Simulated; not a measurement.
# Cl2GeH2S: one molecule under many settings

Aim: run Cl2GeH2S under a spread of inputs, and see what each costs and gives.

The runs use an electronic-structure code, Gaussian basis; the settings change from run to run.

## (1) The relaxed structure

The geometry comes from an earlier relaxation with PBE0-D4 in a triple-zeta def2 set; it is a stationary point.

SMILES `[SH][GeH]([Cl])[Cl]`, 6 atoms, charge 0, spin multiplicity 1.

Atoms are counted from 1 here; the program's logs count them from 0.

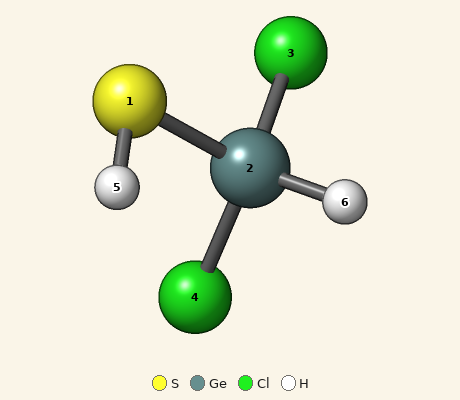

The geometry (sulfur yellow, germanium teal, chlorine green, hydrogen white); atoms are numbered from 1 in the order of the file.

As a file:

```mol
Cl2GeH2S
  3D, bonds by distance, orders not assigned

  6  5  0  0  0  0  0  0  0  0999 V2000
    0.0908    1.3212   -1.2073 S   0  0
    0.2112   -0.2754    0.2981 Ge  0  0
    2.1409   -1.1497    0.0474 Cl  0  0
   -1.2740   -1.7763   -0.0610 Cl  0  0
   -1.1743    1.6304   -0.8709 H   0  0
    0.0474    0.1859    1.7474 H   0  0
  1  2  8  0
  2  3  8  0
  2  4  8  0
  1  5  8  0
  2  6  8  0
M  END
```

## (2) r2SCAN/cc-pVTZ-DK

This run has a grid of angular degree 47, a point charge of 1.00 e beside it, D3(BJ) dispersion, relativity set to none, the search for lower states set to off.

in.yaml reads:

```yaml
crystal:
  periodic: [false, false, false]
  atoms:
    - {symbol: S, position_ang: [0.090795, 1.321215, -1.207299]}
    - {symbol: Ge, position_ang: [0.211185, -0.275355, 0.298102]}
    - {symbol: Cl, position_ang: [2.140892, -1.149695, 0.047351]}
    - {symbol: Cl, position_ang: [-1.274012, -1.776332, -0.061014]}
    - {symbol: H, position_ang: [-1.174308, 1.630405, -0.870881]}
    - {symbol: H, position_ang: [0.047446, 0.185862, 1.747441]}
basis:
  gaussian: {orbitals: cc-pVTZ-DK, final_grid: {core_spheres: 20, valence_spheres: 16, degree: 47}, point_charges: [{charge: 1.00, position_ang: [5.431, -0.202, -0.714]}]}
hamiltonian: {xc: {name: r2SCAN}, dispersion: d3bj, pseudopotentials: {relativity: none}}
scf: {lower_state_search: off}
output: {forces: true}
```

Command:

```console
> dft run in.yaml --threads 2 --pin off --events-out ev --progress --plain --max-ram 32768MiB --backend cpu
```

Log:

```text
Warning: the engine holds no damping parameters fitted to this dispersion correction and functional, so the run takes those fitted to r2scan beside the three-body term, which d3bj leaves out (hamiltonian.dispersion, under Limitations)
Functional definition: r2SCAN
  name "r2SCAN"
  cite "Furness, Kaplan, Ning, Perdew & Sun, J. Phys. Chem. Lett. 11, 8208 (2020) doi:10.1021/acs.jpclett.0c02405"
  cite "Furness, Kaplan, Ning, Perdew & Sun, J. Phys. Chem. Lett. 11, 9248 (2020) doi:10.1021/acs.jpclett.0c03077"
  parent r2scan
  parameter k0 = 0.174
  parameter k1 = 0.065
  parameter a1 = 4.9479
  exchange = r2scan_x(k0 = k0, k1 = k1, a1 = a1)
  correlation = r2scan_c
these checks for a lower state are left out or cut short: stability, starts, cluster_reference, orbital_swaps, neighbouring_geometries, increment
1319 factors; their error is unknown
mean field evaluation 1: about -92051.4922 eV, gradient 2.6e1 eV
mean field evaluation 2: about -92051.0724 eV, gradient 3.1e1 eV
mean field evaluation 4: about -92052.7020 eV, gradient 1.3e0 eV
mean field evaluation 8: about -92052.7052 eV, gradient 4.4e-2 eV
mean field evaluation 16: about -92052.6672 eV, gradient 8.2e-4 eV
mean field -92052.66717859 eV, -3382.8731232742 hartree, gradient 8.0e-6 eV, S^2 0.000000; 0 other end points of the search recorded, 0 dependent functions left out
the calculation of the forces begins
reference -92052.66718858 eV, -3382.8731236414 hartree; 42, 42 occupied and 131, 131 virtual orbitals, 1319 factors
WARN: the results are in doubt because the basis set is contracted for relativity, which is off
Total energy: -92052.72226139 eV, -3382.8751475298 hartree
Atom 0 at     0.090795     1.321215    -1.207299 Å, force     0.329208    -0.735586     0.687716 eV/Å
Atom 1 at     0.211185    -0.275355     0.298102 Å, force    -1.289392     0.114668     0.163333 eV/Å
Atom 2 at     2.140892    -1.149695     0.047351 Å, force    -0.057919     0.202939    -0.011649 eV/Å
Atom 3 at    -1.274012    -1.776332    -0.061014 Å, force     0.987076     0.858499     0.184659 eV/Å
Atom 4 at    -1.174308     1.630405    -0.870881 Å, force    -0.065992    -0.078459     0.067491 eV/Å
Atom 5 at     0.047446     0.185862     1.747441 Å, force     0.306784    -0.310401    -1.127370 eV/Å
Dipole moment:    -0.652793     0.338640     0.221912 e Å
In doubt: the basis set is contracted for relativity, which is off
Checks for a lower state left out: stability, starts, cluster_reference, orbital_swaps, neighbouring_geometries, increment
```

Run time: 6 s. Hardware: 2 threads of AMD EPYC 7R13, shared host.

Largest force 1.321 eV/Å, dipole 3.69 D. The log holds a warning on this run.

## (3) PBE0-DH/aug-cc-pVTZ

Set apart from the defaults: atoms shaken by 0.15 Å, a grid of angular degree 23, a point charge of -1.00 e beside it, relativity set to scalar.

in.yaml reads:

```yaml
crystal:
  periodic: [false, false, false]
  atoms:
    - {symbol: S, position_ang: [0.113523, 1.297501, -1.045057]}
    - {symbol: Ge, position_ang: [0.184553, -0.391561, 0.239634]}
    - {symbol: Cl, position_ang: [2.327314, -1.195057, -0.024050]}
    - {symbol: Cl, position_ang: [-1.478096, -1.827023, 0.031750]}
    - {symbol: H, position_ang: [-1.205105, 2.010940, -0.816009]}
    - {symbol: H, position_ang: [0.055580, 0.290247, 1.730920]}
basis:
  gaussian: {orbitals: aug-cc-pVTZ, final_grid: {core_spheres: 8, valence_spheres: 7, degree: 23}, point_charges: [{charge: -1.00, position_ang: [6.282, -0.168, -0.712]}]}
hamiltonian: {xc: {name: PBE0-DH}, pseudopotentials: {relativity: scalar}}
output: {forces: true}
```

Launched as before.

Log:

```text
Functional definition: PBE0-DH
  name "PBE0-DH"
  cite "Brémond & Adamo, J. Chem. Phys. 135, 024106 (2011) doi:10.1063/1.3604569"
  cite "Perdew, Burke & Ernzerhof, Phys. Rev. Lett. 77, 3865 (1996) doi:10.1103/PhysRevLett.77.3865"
  parameter a = 1/2
  parameter c = 1/8
  exchange = (1 - a)*pbe_x + a*exact_x
  correlation = (1 - c)*pbe_c + c*(mp2_os + mp2_ss)
1476 factors; integrals over basis functions are off by at most 1.0e-3 eV
mean field evaluation 1: about -92969.2919 eV, gradient 1.9e1 eV
mean field evaluation 2: about -92969.3807 eV, gradient 2.0e1 eV
mean field evaluation 4: about -92970.3367 eV, gradient 2.3e0 eV
mean field evaluation 8: about -92970.3520 eV, gradient 6.1e-2 eV
mean field evaluation 16: about -92970.3520 eV, gradient 3.1e-5 eV
mean field -92970.35203601 eV, -3416.5974197554 hartree, gradient 8.4e-6 eV, S^2 0.000000; 0 other end points of the search recorded, 0 dependent functions left out
24 core orbitals not correlated: weight in the atoms' cores, before any rotation towards them, 1.000 or more for the frozen orbitals, at most 0.000 for the correlated occupied ones
reference -92970.35207342 eV, -3416.5974211301 hartree; 18, 18 occupied and 213, 213 virtual orbitals, 1476 factors
second order -26.12192479 eV of doubles, -0.00000000 eV of singles
the calculation of the forces begins
Total energy: -92973.61731402 eV, -3416.7174165088 hartree
Relativity: scalar
Atom 0 at     0.113523     1.297501    -1.045057 Å, force    -2.115485     2.045510    -0.933647 eV/Å
Atom 1 at     0.184553    -0.391561     0.239634 Å, force     1.114826    -0.427492     2.414155 eV/Å
Atom 2 at     2.327314    -1.195057    -0.024050 Å, force    -2.792335     0.899980     0.161529 eV/Å
Atom 3 at    -1.478096    -1.827023     0.031750 Å, force     1.112436     0.741801    -0.043442 eV/Å
Atom 4 at    -1.205105     2.010940    -0.816009 Å, force     2.567604    -1.983993    -0.021050 eV/Å
Atom 5 at     0.055580     0.290247     1.730920 Å, force     0.168540    -1.255462    -1.593473 eV/Å
Dipole moment:     0.127892     0.354051     0.090677 e Å
```

Run time: 34 s. Hardware: 2 threads of AMD EPYC 7R13, shared host; peak memory 0.94 GiB.

Largest force 3.245 eV/Å, dipole 1.86 D.

## (4) PBEsol/cc-pVTZ-DK

Options: charge +1, multiplicity 2, D3(BJ) with three-body dispersion.

in.yaml reads:

```yaml
crystal:
  periodic: [false, false, false]
  atoms:
    - {symbol: S, position_ang: [0.090795, 1.321215, -1.207299]}
    - {symbol: Ge, position_ang: [0.211185, -0.275355, 0.298102]}
    - {symbol: Cl, position_ang: [2.140892, -1.149695, 0.047351]}
    - {symbol: Cl, position_ang: [-1.274012, -1.776332, -0.061014]}
    - {symbol: H, position_ang: [-1.174308, 1.630405, -0.870881]}
    - {symbol: H, position_ang: [0.047446, 0.185862, 1.747441]}
basis:
  gaussian: {orbitals: cc-pVTZ-DK}
total_charge: 1
magnetization: {spin_polarized: true, initial_magnetization: 1}
hamiltonian: {xc: {name: PBEsol}, dispersion: d3bjatm}
```

Same command.

Log:

```text
Functional definition: PBEsol
  name "PBEsol"
  cite "Perdew et al., Phys. Rev. Lett. 100, 136406 (2008) doi:10.1103/PhysRevLett.100.136406"
  cite "Perdew, Burke & Ernzerhof, Phys. Rev. Lett. 77, 3865 (1996) doi:10.1103/PhysRevLett.77.3865"
  parent pbesol
  exchange = pbesol_x
  correlation = pbesol_c
1319 factors; their error is unknown
mean field evaluation 1: about -93002.8008 eV, gradient 2.7e1 eV
mean field evaluation 2: about -92988.9077 eV, gradient 5.3e1 eV
mean field evaluation 4: about -93003.4890 eV, gradient 1.7e1 eV
mean field evaluation 8: about -93006.2901 eV, gradient 3.8e0 eV
mean field evaluation 16: about -93006.3714 eV, gradient 1.1e-1 eV
mean field evaluation 32: about -93006.3714 eV, gradient 3.7e-5 eV
mean field evaluation 64: about -93006.1080 eV, gradient 2.5e0 eV
mean field -93006.37143706 eV, -3417.9211083291 hartree, gradient 5.2e-6 eV, S^2 0.752315; 10 other end points of the search recorded, 0 dependent functions left out
reference -93006.37147600 eV, -3417.9211097601 hartree; 42, 41 occupied and 131, 132 virtual orbitals, 1319 factors
Total energy: -93006.46400734 eV, -3417.9245102242 hartree
Relativity: scalar
```

It took 25 s on 2 threads of AMD EPYC 7R13, shared host.

⟨S²⟩ 0.752.

## (5) B97/aug-cc-pVTZ

This run has charge +1, multiplicity 2.

in.yaml: that of step 4 with these lines changed.

```diff
@@ -10,5 +10,5 @@
 basis:
-  gaussian: {orbitals: cc-pVTZ-DK}
+  gaussian: {orbitals: aug-cc-pVTZ}
 total_charge: 1
 magnetization: {spin_polarized: true, initial_magnetization: 1}
-hamiltonian: {xc: {name: PBEsol}, dispersion: d3bjatm}
+hamiltonian: {xc: {name: B97}}
```

Launched as before.

Log:

```text
Functional definition: B97
  name "B97"
  cite "Becke, J. Chem. Phys. 107, 8554 (1997) doi:10.1063/1.475007"
  parameter cx = 0.1943
  parameter cx0 = 0.8094
  parameter cx1 = 0.5073
  parameter cx2 = 0.7481
  parameter css0 = 0.1737
  parameter css1 = 2.3487
  parameter css2 = -2.4868
  parameter cos0 = 0.9454
  parameter cos1 = 0.7471
  parameter cos2 = -4.5961
  exchange = spin_sum(e_x_unif_s*poly(b97_u_x, cx0, cx1, cx2)) + cx*exact_x
  correlation = spin_sum(e_c_pw_same_spin*poly(b97_u_same, css0, css1, css2))
      + integral(e_c_pw_opposite_spin*poly(b97_u_opposite, cos0, cos1, cos2))
1690 factors; their error is unknown
mean field evaluation 1: about -92416.7490 eV, gradient 2.3e1 eV
mean field evaluation 2: about -92407.8471 eV, gradient 4.2e1 eV
mean field evaluation 4: about -92419.4639 eV, gradient 2.9e0 eV
mean field evaluation 8: about -92419.5446 eV, gradient 2.1e-1 eV
mean field evaluation 16: about -92419.7763 eV, gradient 9.8e-3 eV
mean field evaluation 32: about -92419.7763 eV, gradient 3.4e-5 eV
mean field evaluation 64: about -92419.7228 eV, gradient 1.1e0 eV
mean field -92419.77629912 eV, -3396.3641346185 hartree, gradient 1.8e-5 eV, S^2 0.755130; 10 other end points of the search recorded, 0 dependent functions left out
reference -92419.77633460 eV, -3396.3641359221 hartree; 42, 41 occupied and 213, 214 virtual orbitals, 1690 factors
Total energy: -92419.77633460 eV, -3396.3641359221 hartree
```

It took 99 s on 2 threads of AMD EPYC 7R13, shared host; peak memory 1.7 GiB.

⟨S²⟩ 0.755.

## (6) RPA/cc-pVTZ-DK

Options: multiplicity 3, relativity set to none, the search for lower states set to light.

in.yaml: that of step 5 with these lines changed.

```diff
@@ -10,5 +10,6 @@
 basis:
-  gaussian: {orbitals: aug-cc-pVTZ}
-total_charge: 1
-magnetization: {spin_polarized: true, initial_magnetization: 1}
-hamiltonian: {xc: {name: B97}}
+  gaussian: {orbitals: cc-pVTZ-DK}
+magnetization: {spin_polarized: true, initial_magnetization: 2}
+hamiltonian: {xc: {name: PBE}, pseudopotentials: {relativity: none}}
+correlation: {method: rpa}
+scf: {lower_state_search: light}
```

Launched as before.

Log:

```text
Functional definition: PBE
  name "PBE"
  cite "Perdew, Burke & Ernzerhof, Phys. Rev. Lett. 77, 3865 (1996) doi:10.1103/PhysRevLett.77.3865"
  parent pbe
  parameter kappa = 0.804
  parameter beta = 0.06672455060314922
  exchange = pbe_x(kappa = kappa, mu = beta*pi^2/3)
  correlation = pbe_c(beta = beta)
1041 factors; integrals over basis functions are off by at most 9.9e-4 eV
mean field evaluation 1: about -92025.9664 eV, gradient 2.0e1 eV
mean field evaluation 2: about -92025.9664 eV, gradient 2.0e1 eV
mean field evaluation 4: about -92025.3277 eV, gradient 1.9e1 eV
mean field evaluation 8: about -92027.9604 eV, gradient 1.1e0 eV
mean field evaluation 16: about -92027.9704 eV, gradient 4.6e-3 eV
mean field evaluation 32: about -92022.3897 eV, gradient 2.0e1 eV
mean field evaluation 64: about -92026.9137 eV, gradient 1.0e1 eV
mean field evaluation 96: about -92026.6049 eV, gradient 4.5e0 eV
mean field evaluation 128: about -92024.5392 eV, gradient 2.1e1 eV
mean field evaluation 160: about -92026.2104 eV, gradient 3.6e0 eV
mean field -92027.97042994 eV, -3381.9655345014 hartree, gradient 2.9e-6 eV, S^2 2.004147; 12 other end points of the search recorded, 0 dependent functions left out
24 core orbitals not correlated: weight in the atoms' cores, before any rotation towards them, 0.999 or more for the frozen orbitals, at most 0.000 for the correlated occupied ones
reference -91942.81776338 eV, -3378.8362317241 hartree; 19, 17 occupied and 130, 132 virtual orbitals, 1041 factors
WARN: the results are in doubt because the basis set is contracted for relativity, which is off
Total energy: -91976.98738030 eV, -3380.0919419848 hartree
In doubt: the basis set is contracted for relativity, which is off
```

Run time: 43 s. Hardware: 2 threads of AMD EPYC 7R13, shared host.

⟨S²⟩ 2.004. The log holds a warning on this run.

(Part 1 of 2 ends here.)
